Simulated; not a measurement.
## What a change does: single-point calculation on MgO

System: MgO (Cc, 4 atoms in the cell).
Method of run A: DFT PBEsol, scalar-relativistic, plane waves, PAW, PAW set soft_1, no spin polarisation.

The structure derives from a Materials Project entry. Text and figures count atoms from 1; the logs count them from 0 in places.

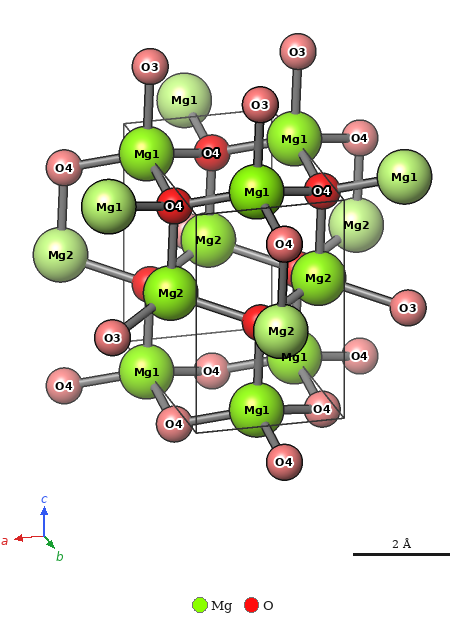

Fig. 1: The input geometry (ball-and-stick view of the cell 2 times as large as that of the calculation, set on its symmetry axes, seen at an oblique angle; neighbours outside the cell are drawn fainter; atoms are numbered from 1 in the order of the input). Near neighbours in the crystal (not all of them lie inside the picture): Mg has 4 O at 1.86 to 1.99 Å; O has 4 Mg at 1.86 to 1.99 Å.

### Input file, run A
```yaml
crystal:
  lattice:
    - [3.2208810815, 0.0, 0.0]
    - [-1.6104405408, 2.7893648391, 0.0]
    - [0.0, 0.0, 4.8939034044]
  atoms:
    - { symbol: Mg, position: [0.3432964942, 0.6666666667, 0.0036583441] }
    - { symbol: Mg, position: [0.6766298275, 0.3333333333, 0.5036583441] }
    - { symbol: O, position: [0.3181977233, 0.6666666667, 0.4009416559] }
    - { symbol: O, position: [0.6515310566, 0.3333333333, 0.9009416559] }
basis:
  ecutwfc: 520.0
kpoints:
  mp_grid: { grid: [9, 9, 6] }
hamiltonian:
  xc: pbesol
  pseudopotentials: { kind: paw, paw: { folder: soft_1 } }
scf:
  occupations: { method: gaussian, width: 0.05 }
output:
  forces: true
  stress: true
  eigenvalues: true
```

Launched with:
```bash
dft run input.yaml --threads 1 --pin off --max-ram 2048MiB --backend cpu --events-out ev --progress --plain --runs-dir out
```

Hardware: 1 thread of Intel Xeon @ 2.50GHz (Skylake/Cascade Lake), 64 GiB of memory available, shared host.

### Output, shortened to warnings, some set-up lines, iterations and results (run A)
```
Warning: [file] the record states the generating functional pbe (its physics header spells it `PBE`), which answers neither for hamiltonian.xc's functional nor for the pbesol family's — results may be inconsistent (PPs are generated against a specific XC)
Warning: [file] the record states the generating functional pbe (its physics header spells it `PBE`), which answers neither for hamiltonian.xc's functional nor for the pbesol family's — results may be inconsistent (PPs are generated against a specific XC)
Basis set: ecut = 520 eV, 1141 PW (Γ), exchange–correlation on 48×48×80 points (8 copies of the dense FFT grid, shifted against one another)
Symmetry: 2 space group operations
k-points: 140 of 486 (time reversal used)
Initial density: superposition of atomic densities (chi_scale 0.1, normalization cell, long waves kept (reshape's long-wave potential 0.00 eV rms))
[...]
SCF iter   1: F=—  HF=-4951.459783 eV  |F-HF|=—  |Δ(HF+E_count)|=         —  Δρ=7.07e-2  dr2=1.82e0  ethr=3.10e-3  ⟨swp⟩=6.1  Hψ=14099  notcnv=0
SCF iter   2: F=—  HF=-4951.061027 eV  |F-HF|=—  |Δ(HF+E_count)|=   3.99e-1  Δρ=2.76e-2  dr2=2.89e-1  ethr=3.10e-3  ⟨swp⟩=2.0  Hψ=6440  notcnv=0
SCF iter   3: F=—  HF=-4951.096566 eV  |F-HF|=—  |Δ(HF+E_count)|=   3.55e-2  Δρ=3.97e-3  dr2=6.30e-3  ethr=9.04e-4  ⟨swp⟩=3.0  Hψ=5320  notcnv=0
SCF iter   4: F=—  HF=-4951.100375 eV  |F-HF|=—  |Δ(HF+E_count)|=   3.81e-3  Δρ=6.95e-4  dr2=1.10e-4  ethr=1.97e-5  ⟨swp⟩=2.0  Hψ=4386  notcnv=0
SCF iter   5: F=—  HF=-4951.100354 eV  |F-HF|=—  |Δ(HF+E_count)|=   2.10e-5  Δρ=1.51e-4  dr2=8.16e-6  ethr=3.44e-7  ⟨swp⟩=2.1  Hψ=4002  notcnv=0
SCF iter   6: F=—  HF=-4951.100380 eV  |F-HF|=—  |Δ(HF+E_count)|=   2.61e-5  Δρ=3.73e-5  dr2=4.78e-7  ethr=2.55e-8  ⟨swp⟩=2.0  Hψ=3716  notcnv=0
SCF iter   7: F=-4951.100380 eV  HF=-4951.100380 eV  |F-HF|=2.74e-10  |Δ(HF+E_count)|=   1.45e-7  Δρ=4.81e-6  dr2=7.48e-9  ethr=3.13e-10  ⟨swp⟩=6.0  Hψ=13385  notcnv=0
SCF 1 converged in 7 iterations: F = -4951.100380 eV  dr2 = 7.48e-9
SCF converged after 7 iterations
Free energy (F): -4951.100380 eV
Harris-Foulkes:  -4951.100380 eV  (|F-HF|=2.74e-10)
Internal energy: -4951.100380 eV  (E = F + TS)
E sigma→0 (E₀):  -4951.100380 eV
Fermi energy:    7.426110 eV
--- Per-component energies (eV) ---
  E_band       = -644.785794
  E_kinetic    = 486.290531
  E_local      = -3829.733533  (includes V_loc(G=0)·N_el)
  E_nonlocal   = 496.307001
  E_hartree    = 1312.192833
  E_xc         = -198.416575
  E_vxc        = -255.519445  (∫ρ·V_xc dr)
  E_paw        = -891.700704  (= ΣΔE_a)
  E_vpaw       = -166.516761  (= ΣTr[D̂ρ^β])
  E_aug_tail   = 0.000362  (compensation charges beyond the density's cutoff)
  E_ewald      = -2326.228594
  E_core_change = 0.188300  (= ΣΔE_core)
  E_smearing   = -0.000000  (= −TS)
  E_closure    = -0.000000  (closes the sum)
  Σ components = -4951.100380   (vs F -4951.100380, Δ=0.00e0)
--- Forces (eV/Å), atoms counted from 1 ---
  atom   1  Mg    -1.00332399     0.14485461     0.01133106
  atom   2  Mg    -1.00332399    -0.14485461     0.01133106
  atom   3  O      1.00332985     0.14373421    -0.01132819
  atom   4  O      1.00332985    -0.14373421    -0.01132819
  max |Σ_I F_I| component: 1.17e-5 eV/Å
--- Stress (GPa, compression-positive) ---
       12.582542       0.000000      -3.198949
        0.000000      11.830374      -0.000000
       -3.198938      -0.000000       9.699156
  P = ⅓ Tr σ = 11.3707 GPa (113.707 kbar)
```

For run B the input was changed thus:
```diff
-    - [3.2208810815, 0.0, 0.0]
-    - [-1.6104405408, 2.7893648391, 0.0]
-    - [0.0, 0.0, 4.8939034044]
+    - [3.3860544703, 0.0, 0.0]
+    - [-1.6930272352, 2.9324091899, 0.0]
+    - [0.0, 0.0, 5.1448728098]
```

Predict how the results change.

With the same functional and potentials, run B lies 10.3 meV per atom lower. The gap on the mesh goes from 3.77 to 2.96 eV. The pressure goes from 11.37 to −7.20 GPa. The largest force goes from 1.014 to 0.660 eV/Å. The volume per atom goes from 10.99 to 12.77 Å³. The number of SCF iterations is the same. The plane waves at Γ go from 1141 to 1387. On the same kind of shared host run B took about 1.4 times as long.

### Output, shortened to warnings, some set-up lines, iterations and results (run B)
```
Warning: [file] the record states the generating functional pbe (its physics header spells it `PBE`), which answers neither for hamiltonian.xc's functional nor for the pbesol family's — results may be inconsistent (PPs are generated against a specific XC)
Warning: [file] the record states the generating functional pbe (its physics header spells it `PBE`), which answers neither for hamiltonian.xc's functional nor for the pbesol family's — results may be inconsistent (PPs are generated against a specific XC)
Basis set: ecut = 520 eV, 1387 PW (Γ), exchange–correlation on 54×54×80 points (8 copies of the dense FFT grid, shifted against one another)
Symmetry: 2 space group operations
k-points: 140 of 486 (time reversal used)
Initial density: superposition of atomic densities (chi_scale 0.1, normalization cell, long waves kept (reshape's long-wave potential 0.00 eV rms))
[...]
SCF iter   1: F=—  HF=-4951.430552 eV  |F-HF|=—  |Δ(HF+E_count)|=         —  Δρ=6.54e-2  dr2=1.58e0  ethr=3.10e-3  ⟨swp⟩=6.1  Hψ=13277  notcnv=0
SCF iter   2: F=—  HF=-4951.180457 eV  |F-HF|=—  |Δ(HF+E_count)|=   2.50e-1  Δρ=3.38e-2  dr2=5.52e-1  ethr=3.10e-3  ⟨swp⟩=3.0  Hψ=5788  notcnv=0
SCF iter   3: F=—  HF=-4951.138711 eV  |F-HF|=—  |Δ(HF+E_count)|=   4.17e-2  Δρ=5.87e-3  dr2=2.27e-2  ethr=1.73e-3  ⟨swp⟩=3.0  Hψ=5312  notcnv=0
SCF iter   4: F=—  HF=-4951.140594 eV  |F-HF|=—  |Δ(HF+E_count)|=   1.88e-3  Δρ=1.43e-3  dr2=9.72e-4  ethr=7.11e-5  ⟨swp⟩=3.0  Hψ=5320  notcnv=0
SCF iter   5: F=—  HF=-4951.141593 eV  |F-HF|=—  |Δ(HF+E_count)|=   9.99e-4  Δρ=3.21e-4  dr2=4.22e-5  ethr=3.04e-6  ⟨swp⟩=2.0  Hψ=3654  notcnv=0
SCF iter   6: F=—  HF=-4951.141652 eV  |F-HF|=—  |Δ(HF+E_count)|=   5.89e-5  Δρ=8.07e-5  dr2=2.42e-6  ethr=1.32e-7  ⟨swp⟩=2.0  Hψ=3652  notcnv=0
SCF iter   7: F=-4951.141655 eV  HF=-4951.141655 eV  |F-HF|=3.73e-8  |Δ(HF+E_count)|=   3.29e-6  Δρ=1.11e-5  dr2=6.92e-8  ethr=3.13e-10  ⟨swp⟩=4.8  Hψ=14506  notcnv=0
SCF 1 converged in 7 iterations: F = -4951.141655 eV  dr2 = 6.92e-8
SCF converged after 7 iterations
Free energy (F): -4951.141655 eV
Harris-Foulkes:  -4951.141655 eV  (|F-HF|=3.73e-8)
Internal energy: -4951.141655 eV  (E = F + TS)
E sigma→0 (E₀):  -4951.141655 eV
Fermi energy:    5.635091 eV
--- Per-component energies (eV) ---
  E_band       = -696.073382
  E_kinetic    = 478.653378
  E_local      = -3999.983023  (includes V_loc(G=0)·N_el)
  E_nonlocal   = 495.714841
  E_hartree    = 1375.382716
  E_xc         = -195.817687
  E_vxc        = -252.040466  (∫ρ·V_xc dr)
  E_paw        = -892.526534  (= ΣΔE_a)
  E_vpaw       = -169.183875  (= ΣTr[D̂ρ^β])
  E_aug_tail   = 0.000382  (compensation charges beyond the density's cutoff)
  E_ewald      = -2212.754028
  E_core_change = 0.188300  (= ΣΔE_core)
  E_smearing   = -0.000000  (= −TS)
  E_closure    = 0.000000  (closes the sum)
  Σ components = -4951.141655   (vs F -4951.141655, Δ=0.00e0)
--- Forces (eV/Å), atoms counted from 1 ---
  atom   1  Mg    -0.64370825     0.09520400     0.11192469
  atom   2  Mg    -0.64370825    -0.09520400     0.11192469
  atom   3  O      0.64369414     0.09497794    -0.11202339
  atom   4  O      0.64369414    -0.09497794    -0.11202339
  max |Σ_I F_I| component: 1.97e-4 eV/Å
--- Stress (GPa, compression-positive) ---
       -7.085677       0.000000      -1.294711
        0.000000      -7.616499      -0.000000
       -1.294705      -0.000000      -6.904572
  P = ⅓ Tr σ = -7.2022 GPa (-72.022 kbar)
```

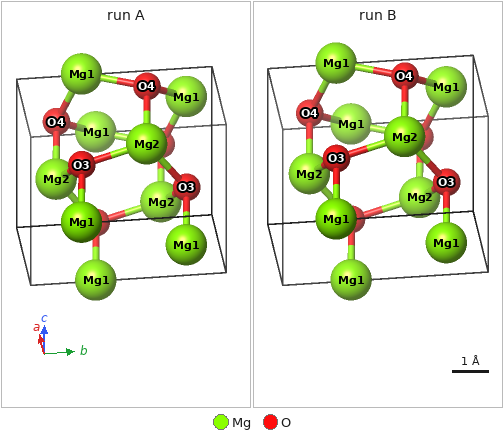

Fig. 2: The two input geometries at one scale (ball-and-stick view of the cell 2 times as large as that of the calculation, set on its symmetry axes, seen at an oblique angle). The atoms keep their places relative to the cell (all moves are under 0.005 Å). The drawn cell changes as follows: a 3.221 → 3.386 Å (+5.1 %), b 5.579 → 5.865 Å (+5.1 %), c 4.894 → 5.145 Å (+5.1 %); the volume changes by +16.2 %. Among the contacts that change: Mg1–O4 1.994 → 2.097 Å, Mg1–O3 1.946 → 2.046 Å.

### The two runs side by side

| quantity | run A | run B |
| --- | --- | --- |
| outcome | converged | converged |
| free energy per atom (eV) | −1237.7751 | −1237.7854 |
| gap on the mesh (eV) | 3.77 | 2.96 |
| pressure (GPa) | 11.37 | −7.20 |
| volume per atom (Å³) | 10.99 | 12.77 |
| largest force (eV/Å) | 1.014 | 0.660 |
| SCF iterations | 7 | 7 |
| irreducible k-points | 140 | 140 |
| plane waves at Γ | 1141 | 1387 |
| wall time (shared host) | 13 s | 19 s |

For both runs: Warnings: the PAW datasets were made with another functional. For run A: The cell is under a pressure of 11.4 GPa at this level, so it is not at its equilibrium volume. For run B: The cell is under a tension of 7.2 GPa at this level, so it is not at its equilibrium volume.
